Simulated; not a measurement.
# The (110) face of fcc Pd (8-atom slab): surface electronic structure

How far below the vacuum do the levels of the (110) face of fcc Pd (8-atom slab) lie, and where along the normal do they sit? Spin–orbit coupling is left out of the bands unless a step names it.

Main program and level: unnamed code; DFT, PBEsol, plane-wave PAW, scalar-relativistic; PAW set soft_1.

**1. The structure**

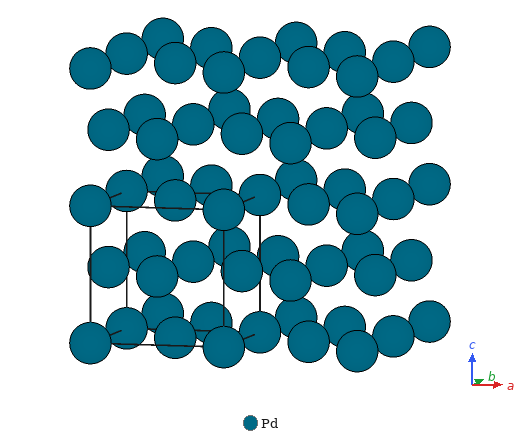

The cell as given, slightly off an axis (palladium blue). 2×2×2 cells are drawn. This picture shows the conventional cell, with its axes. Some periodic images of atoms are drawn too.

**2. The crystal that the slab is cut from**

The crystal itself, as given and without relaxation, is the reference for what the surface changes.

input.yaml

```yaml
crystal:
  lattice:
    - [0.0, 1.9465, 1.9465]
    - [1.9465, 0.0, 1.9465]
    - [1.9465, 1.9465, 0.0]
  atoms:
    - { symbol: Pd, position: [0.0, 0.0, 0.0] }
kpoints:
  mp_grid: { grid: [10, 10, 10] }
scf:
  occupations: { method: fermi_dirac, width: 0.05 }
  n_extra_bands: 4
hamiltonian:
  xc: pbesol
  pseudopotentials: { kind: paw, paw: { folder: soft_1 }, xc_functional: pbe }
output:
  forces: true
  stress: true
```

On the command line:

```sh
dft run input.yaml --threads 8 --pin off --max-ram 22528MiB --backend cpu --events-out ev --progress --plain --runs-dir out
```

Numbers of over 12 decimals in the logs are rounded to 6 here.

The program printed:

```text
scf.n_extra_bands = 4 over 9 filled bands (N_el = 18.0): the run solves 13 bands
Engine: dft, aarch64-unknown-linux-gnu
Pseudopotentials: kind: paw
Pseudopotential: Pd, paw, valence charge 18, recommended cutoff 420 eV (normal), soft_1/Pd.paw
Functional definition: PBEsol
  exchange = pbesol_x
  correlation = pbesol_c
Crystal: 1 atoms, lattice volume = 14.750 Å³
Basis set: ecut = 420 eV, 283 PW (Γ), exchange–correlation on 40×40×40 points (8 copies of the dense FFT grid, shifted against one another)
Bands: 13, of which v1, the nominal top of the filled ones, is band 9 counted from 1 (8 counted from 0)
Symmetry: 48 space group operations
Space group: Fm-3m (ITA 225), of the structure as read, at distance tolerance 2.5e-5 Å
k-points: 47 of 1000
Non-local potential: Pd, projectors of the file, l = 0: 2, l = 1: 2, l = 2: 2, l = 3: 1
PAW form: soft (Blöchl's): semilocal exchange-correlation on the pseudo side does not see the compensation charge
PAW frozen core: Pd, regenerated for the run's functional, and the local potential with it (the file was generated under x = pbe(κ = 0.804, μ = 0.219515), c = pbe(β = 0.066725))
PAW one-centre angular grid: Pd, 590 points (default); XC on 64 Gauss nodes
Initial density: superposition of atomic densities (chi_scale 0.1, normalization cell)
Initial wavefunctions: pseudopotential atomic-orbital guess
Functional: x = pbesol(κ = 0.804, μ = 0.123457), c = pbesol(β = 0.046)
SCF iter   1: F=—  HF=-6907.834756 eV  |F-HF|=—  |Δ(HF+E_count)|=         —  Δρ=1.68e-1  dr2=4.17e0  ethr=3.10e-3  ⟨swp⟩=5.0  Hψ=3117  notcnv=0
preconditioner: auto → none  [metal: Δε(μ)=0.051 eV  Ē_g=13.520 eV  σ=0.050 eV  W_gap=0.24  n_scr=8 (ndim 8)  ℏωp=30.6 eV  f_vac=0.000  D(μ)=1.77/eV (n_scr^D=26)  sad-step TF]
SCF iter   2: F=—  HF=-6906.828993 eV  |F-HF|=—  |Δ(HF+E_count)|=    1.01e0  Δρ=5.67e-2  dr2=4.17e-1  ethr=3.10e-3  ⟨swp⟩=2.7  Hψ=1552  notcnv=0
SCF iter   3: F=—  HF=-6906.718208 eV  |F-HF|=—  |Δ(HF+E_count)|=   1.11e-1  Δρ=1.31e-2  dr2=1.39e-2  ethr=2.32e-3  ⟨swp⟩=2.1  Hψ=974  notcnv=0
SCF iter   4: F=—  HF=-6906.720830 eV  |F-HF|=—  |Δ(HF+E_count)|=   2.62e-3  Δρ=2.29e-3  dr2=6.10e-4  ethr=7.72e-5  ⟨swp⟩=2.9  Hψ=1297  notcnv=0
SCF iter   5: F=—  HF=-6906.720848 eV  |F-HF|=—  |Δ(HF+E_count)|=   1.87e-5  Δρ=7.18e-5  dr2=6.97e-7  ethr=3.39e-6  ⟨swp⟩=2.8  Hψ=990  notcnv=0
SCF iter   6: F=—  HF=-6906.720844 eV  |F-HF|=—  |Δ(HF+E_count)|=   4.11e-6  Δρ=9.19e-6  dr2=1.11e-8  ethr=5.56e-10  ⟨swp⟩=4.0  Hψ=1849  notcnv=0
SCF iter   7: F=-6906.720844 eV  HF=-6906.720844 eV  |F-HF|=2.91e-11  |Δ(HF+E_count)|=   2.65e-9  Δρ=5.26e-7  dr2=3.77e-11  ethr=6.18e-11  ⟨swp⟩=1.8  Hψ=1757  notcnv=0
SCF 1 converged in 7 iterations: F = -6906.720844 eV  dr2 = 3.77e-11
  greatest PAW one-centre occupation: 0.999 electrons in one spin orbital (limit 2), on the Pd atom at site 0 (counted from 0), in its partial waves of l = 0
SCF converged after 7 iterations
Free energy (F): -6906.720844 eV
Harris-Foulkes:  -6906.720844 eV  (|F-HF|=2.91e-11)
Internal energy: -6906.705956 eV  (E = F + TS)
E sigma→0 (E₀):  -6906.713400 eV
Entropy (-TS):   -0.014889 eV (-14.889 meV/atom)
Fermi energy:    19.495979 eV
--- Per-component energies (eV) ---
  E_band       = -142.382312
  E_kinetic    = 448.040445
  E_local      = -1833.184859  (includes V_loc(G=0)·N_el)
  E_nonlocal   = 372.497367
  E_hartree    = 735.642368
  E_xc         = -137.740754
  E_vxc        = -174.825025  (∫ρ·V_xc dr)
  E_paw        = -3744.946833  (= ΣΔE_a)
  E_vpaw       = -426.195542  (= ΣTr[D̂ρ^β])
  E_aug_tail   = 0.000231  (compensation charges beyond the density's cutoff)
  E_ewald      = -2747.316447
  E_core_change = 0.302525  (= ΣΔE_core)
  E_smearing   = -0.014889  (= −TS)
  E_closure    = 0.000000  (closes the sum)
  Σ components = -6906.720844   (vs F -6906.720844, Δ=0.00e0)
--- Forces (eV/Å), atoms counted from 1 ---
  atom   1  Pd     0.00000000    -0.00000000     0.00000000
  max |Σ_I F_I| component: 4.72e-32 eV/Å
--- Stress (GPa, compression-positive) ---
       -2.799781      -0.000000      -0.000000
        0.000000      -2.799781      -0.000000
       -0.000000      -0.000000      -2.799781
  P = ⅓ Tr σ = -2.7998 GPa (-27.998 kbar)
```

The job ended after 0.81 s (8 threads of Arm Neoverse V2, shared host; peak memory 0.25 GiB).

Numbers from this step:

- free energy: -6906.7208 eV
- energy at zero smearing: -6906.7134 eV
- smearing term TS: 0.01489 eV
- Fermi energy: 19.50 eV
- symmetry operations: 48
- pressure: -2.800 GPa

At -2.8 GPa the cell is away from the equilibrium volume of this level: left free, it would shrink.

**3. Relaxing the atoms**

System of this step: Pd. The cell holds 8 atoms: 8 Pd. Its edges and angles: a = 3.893 Å, b = 2.753 Å, c = 22.635 Å, α = 90.0°, β = 90.0°, γ = 90.0°. It derives from Pd. How the cell was made: stoichiometric; both faces alike. Regions: L1, 1 atom (1 Pd); L2, 1 atom (1 Pd); L3, 1 atom (1 Pd); mid, 2 atoms (2 Pd); rest, 3 atoms (3 Pd). Vacuum lies along c.

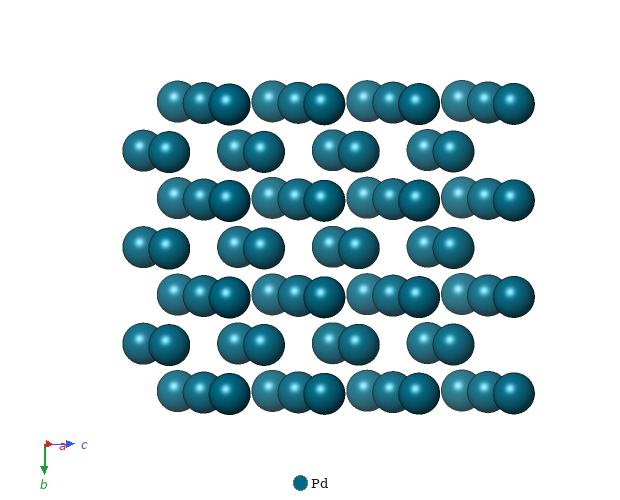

The cell of this step (palladium blue). 2×3×1 cells are drawn. Some periodic images of atoms are drawn too.

Levels and vacuum steps follow bond lengths, so the atoms are relaxed first. 2 atoms are held to stand for the bulk.

input.yaml

```yaml
crystal:
  lattice:
    - [3.893, 0.0, 0.0]
    - [0.0, 2.7527666992, 0.0]
    - [0.0, 0.0, 22.6346834471]
  atoms:
    - { symbol: Pd, position: [1.0, 0.0, 0.71283009] }
    - { symbol: Pd, position: [0.5, 0.5, 0.652021493] }
    - { symbol: Pd, position: [1.0, 0.0, 0.591212896] }
    - { symbol: Pd, position: [0.5, 0.5, 0.530404299] }
    - { symbol: Pd, position: [1.0, 0.0, 0.469595701] }
    - { symbol: Pd, position: [0.5, 0.5, 0.408787104] }
    - { symbol: Pd, position: [1.0, 0.0, 0.347978507] }
    - { symbol: Pd, position: [0.5, 0.5, 0.28716991] }
kpoints:
  mp_grid: { grid: [8, 12, 1] }
scf:
  occupations: { method: fermi_dirac, width: 0.05 }
  n_extra_bands: 8
hamiltonian:
  xc: pbesol
  pseudopotentials: { kind: paw, paw: { folder: soft_1 }, xc_functional: pbe }
output:
  forces: true
  write_potential: true
  volumetric_format: []
relax:
  f_tol: 0.03
  max_steps: 45
  constraints: [{ sites: [3, 4] }]
```

The program printed:

```text
[...]
Crystal: 8 atoms, lattice volume = 242.565 Å³
Basis set: ecut = 420 eV, 4751 PW (Γ), exchange–correlation on 54×40×320 points (8 copies of the dense FFT grid, shifted against one another)
Bands: 80, of which v1, the nominal top of the filled ones, is band 72 counted from 1 (71 counted from 0)
Symmetry: 8 space group operations
[...]
k-points: 35 of 96
[...]
SCF iter   1: F=—  HF=-55260.142935 eV  |F-HF|=—  |Δ(HF+E_count)|=         —  Δρ=1.22e-1  dr2=5.15e1  ethr=3.10e-3  ⟨swp⟩=6.1  Hψ=10188  notcnv=0  defer=3
[...]
SCF iter  10: F=-55250.907697 eV  HF=-55250.907710 eV  |F-HF|=1.36e-5  |Δ(HF+E_count)|=   8.42e-7  Δρ=6.09e-5  dr2=1.99e-5  ethr=1.56e-8  ⟨swp⟩=12.8  Hψ=28862  notcnv=0
SCF 1 converged in 10 iterations: F = -55250.907697 eV  dr2 = 1.99e-5
[...]
relax step   1: F+E_penalty+E_count = -55250.90769655 eV  Δ(F+E_penalty+E_count) = +0.000e0 eV  max|allowed force component| = 6.931e-1 eV/Å  Δτ_max = 0.0000 Å  (10 SCF iters, dr2 threshold 2.25e-5 eV, accepted)
[...]
SCF iter   1: F=—  HF=-55251.200803 eV  |F-HF|=—  |Δ(HF+E_count)|=         —  Δρ=2.50e-2  dr2=4.77e0  ethr=3.10e-3  ⟨swp⟩=4.8  Hψ=6947  notcnv=0  defer=34
[...]
SCF iter   9: F=-55250.984052 eV  HF=-55250.984057 eV  |F-HF|=4.67e-6  |Δ(HF+E_count)|=   3.97e-6  Δρ=3.79e-5  dr2=6.34e-6  ethr=2.09e-8  ⟨swp⟩=12.7  Hψ=28081  notcnv=0
SCF 2 converged in 9 iterations: F = -55250.984052 eV  dr2 = 6.34e-6
  Residual-converged pass: ⟨swp⟩=1.0  Hψ=2940  notcnv=0  max |occ|·‖R‖ = 7.0e-9 eV (tolerance 1.0e-8 eV)  dr2=6.34e-6  dr2_onsite=2.23e-7  max |Δocc| = 3.4e-11
relax step   2: F+E_penalty+E_count = -55250.98405195 eV  Δ(F+E_penalty+E_count) = -7.636e-2 eV  max|allowed force component| = 3.913e-1 eV/Å  Δτ_max = 0.1959 Å  (9 SCF iters, dr2 threshold 3.00e-5 eV, accepted)
SCF iter   1: F=—  HF=-55251.019224 eV  |F-HF|=—  |Δ(HF+E_count)|=         —  Δρ=5.57e-3  dr2=1.48e-1  ethr=2.91e-3  ⟨swp⟩=3.5  Hψ=5300  notcnv=0  defer=42
[...]
SCF iter   9: F=-55251.006175 eV  HF=-55251.006176 eV  |F-HF|=3.37e-7  |Δ(HF+E_count)|=   1.07e-6  Δρ=1.06e-5  dr2=4.92e-7  ethr=6.65e-9  ⟨swp⟩=11.4  Hψ=23028  notcnv=0
SCF 3 converged in 9 iterations: F = -55251.006175 eV  dr2 = 4.92e-7
[...]
relax step   3: F+E_penalty+E_count = -55251.00617545 eV  Δ(F+E_penalty+E_count) = -2.212e-2 eV  max|allowed force component| = 2.848e-2 eV/Å  Δτ_max = 0.0558 Å  (9 SCF iters, dr2 threshold 9.57e-6 eV, accepted)
iter 1 solved again at ethr=3.42e-10 eV; its pass at ethr=3.10e-3 eV (dr2=4.93e-7 eV) is discarded
[...]
SCF iter   4: F=-55251.006176 eV  HF=-55251.006176 eV  |F-HF|=2.23e-8  |Δ(HF+E_count)|=   1.69e-8  Δρ=1.86e-6  dr2=2.57e-8  ethr=6.94e-11  ⟨swp⟩=10.0  Hψ=20276  notcnv=0
SCF 4 converged in 4 iterations: F = -55251.006176 eV  dr2 = 2.57e-8
relax step   4: F+E_penalty+E_count = -55251.00617583 eV  Δ(F+E_penalty+E_count) = -3.759e-7 eV  max|allowed force component| = 2.868e-2 eV/Å  Δτ_max = 0.0000 Å  (4 SCF iters, accepted)
NSCF: frozen V_eff on 35 k-points
the band table was solved once a step of the walk had ended and its energy, with any forces and stress, was formed, with the checks that follow a solve (12056 applications of the Hamiltonian). They found nothing against the state; the energy, forces and stress were not computed again (output.eigenvalues in the input reference)
WARN: The output density's exchange-correlation potential varies sharply where the density is thin. Do not read a vacuum level from v_tot or v_xc, or from such a field of the output density. On a cell that repeats whose density bears no net charge and no dipole along the vacuum's axis use v_es (v_loc + v_h of the components); under efield.dipole_correction with no amplitude use v_es + v_field, which holds any externa [...]
SCF converged after 4 iterations
Free energy (F): -55251.006176 eV
[...]
Internal energy: -55250.846601 eV  (E = F + TS)
E sigma→0 (E₀):  -55250.926389 eV
Entropy (-TS):   -0.159574 eV (-19.947 meV/atom)
Fermi energy:    6.986008 eV
[...]
--- Forces (eV/Å), atoms counted from 1 ---
  atom   1  Pd     0.00000000     0.00000000     0.02867622
  atom   2  Pd     0.00000000    -0.00000000    -0.01008863
  atom   3  Pd     0.00000000    -0.00000000    -0.02326359
  atom   4  Pd     0.00000000    -0.00000000    -0.11500480
  atom   5  Pd    -0.00000000     0.00000000     0.11500480
  atom   6  Pd     0.00000000     0.00000000     0.02326359
  atom   7  Pd     0.00000000     0.00000000     0.01008863
  atom   8  Pd     0.00000000    -0.00000000    -0.02867622
  max |Σ_I F_I| component: 6.94e-18 eV/Å
--- Band table (eV; the first three rows and the last of 35) ---
  k-point 0: bands = [... 68 lower, 6.3303, 6.5377, 6.7914, 6.8492, 6.8537, 7.1652, 7.2485, 7.2856, ... 4 higher]
  k-point 1: bands = [... 68 lower, 6.4017, 6.4668, 6.6643, 6.7619, 6.9203, 7.0258, 7.2604, 7.3333, ... 4 higher]
  k-point 2: bands = [... 68 lower, 6.3436, 6.3736, 6.6040, 6.6606, 6.7676, 7.1788, 7.2645, 7.5438, ... 4 higher]
  k-point 34: bands = [... 68 lower, 7.0046, 7.0046, 7.1749, 7.1749, 8.6805, 8.6805, 10.4453, 10.4453, ... 4 higher]
--- Relaxed structure (4 steps of the walk, 4 accepted, 0 SCFs on fresh bases) ---
  F+E_penalty+E_count = -55251.00617583 eV   max|allowed force component| = 2.868e-2 eV/Å
  atoms:
    - { symbol: Pd, position: [1.0, -2.8244755693260577e-18, 0.706642] }
    - { symbol: Pd, position: [0.5, 0.500000, 0.652440] }
    - { symbol: Pd, position: [1.0, -5.847867549365305e-19, 0.589932] }
    - { symbol: Pd, position: [0.5, 0.500000, 0.530404299] }
    - { symbol: Pd, position: [1.0, 0.0, 0.469595701] }
    - { symbol: Pd, position: [0.5, 0.500000, 0.410068] }
    - { symbol: Pd, position: [1.0, -1.9116035517976675e-19, 0.347560] }
    - { symbol: Pd, position: [0.5, 0.500000, 0.293358] }
```

Wall time 17 s (8 threads); peak memory 1.3 GiB; 2.2 min of CPU time.

The steps of the relaxation:

| step | energy less that of the first step (eV) | largest force component (eV/Å) |
| --- | --- | --- |
| 1 | 0.0000 | 0.6931 |
| 2 | -0.0764 | 0.3913 |
| 3 | -0.0985 | 0.0285 |
| 4 | -0.0985 | 0.0287 |

The run keeps the 8 symmetry operations that it works with, so distortions that break them were not tested.

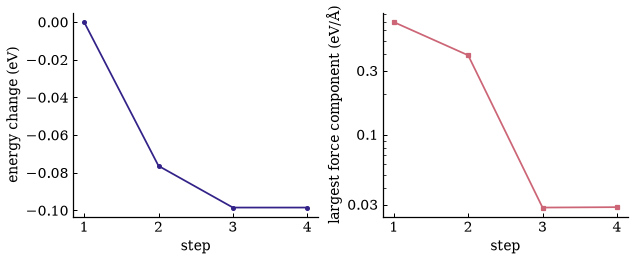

Energy and largest force along the relaxation.

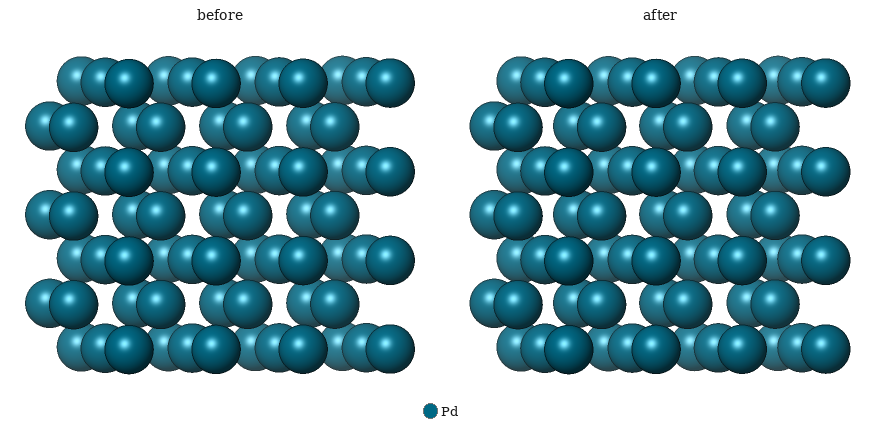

The structure before and after the relaxation, drawn at the same scale.

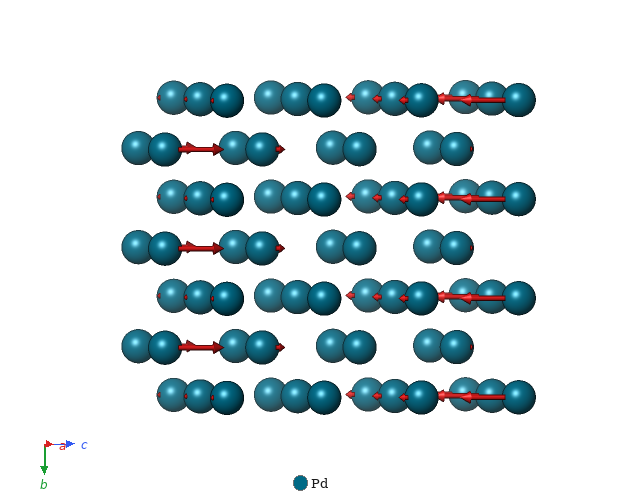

Displacements in the relaxation, exaggerated; the longest in the cell stands for 0.14 Å. 2×3×1 cells are drawn. Some periodic images of atoms are drawn too.

The atoms that moved most (Å):

| atom | dx | dy | dz | length |
| --- | --- | --- | --- | --- |
| Pd1 | 0.000 | 0.000 | -0.140 | 0.140 |
| Pd8 | 0.000 | 0.000 | 0.140 | 0.140 |
| Pd6 | 0.000 | 0.000 | 0.029 | 0.029 |
| Pd3 | 0.000 | 0.000 | -0.029 | 0.029 |
| Pd2 | 0.000 | 0.000 | 0.009 | 0.009 |
| Pd7 | 0.000 | 0.000 | -0.009 | 0.009 |

The relaxed structure:

```cif
data_structure
_symmetry_space_group_name_H-M 'P 1'
_symmetry_Int_Tables_number 1
_cell_length_a 3.8930
_cell_length_b 2.7528
_cell_length_c 22.6347
_cell_angle_alpha 90.000
_cell_angle_beta 90.000
_cell_angle_gamma 90.000
_cell_volume 242.57
loop_
_atom_site_label
_atom_site_type_symbol
_atom_site_fract_x
_atom_site_fract_y
_atom_site_fract_z
_atom_site_occupancy
Pd1 Pd 0.00000 0.00000 0.70664 1
Pd2 Pd 0.50000 0.50000 0.65244 1
Pd3 Pd 0.00000 0.00000 0.58993 1
Pd4 Pd 0.50000 0.50000 0.53040 1
Pd5 Pd 0.00000 0.00000 0.46960 1
Pd6 Pd 0.50000 0.50000 0.41007 1
Pd7 Pd 0.00000 0.00000 0.34756 1
Pd8 Pd 0.50000 0.50000 0.29336 1
```

This step gave:

- free energy: -55251.0062 eV
- energy at zero smearing: -55250.9264 eV
- smearing term TS: 0.1596 eV
- Fermi energy: 6.986 eV
- symmetry operations: 8
- work function, upper face: 4.855 eV
- work function, lower face: 4.855 eV

The relaxation ends 12 meV an atom lower, with a largest force component of 0.029 eV/Å on the free atoms.

(Part 1 of 3 ends here.)

[Logs are printed without paths, hosts, clocks, repeated set-up lines and the standing remarks that a program may print on its own settings, such as how far it seeks lower states.]

[Hosts, paths, dates, database ids (printed as entryN), source tags and the programs' standing remarks are cut or masked in the printed files.]

[Maps of the electrostatic potential energy from the program leave out the sawtooth potential of an applied field or a dipole correction, so their vacuum need not be flat; work functions include it.]
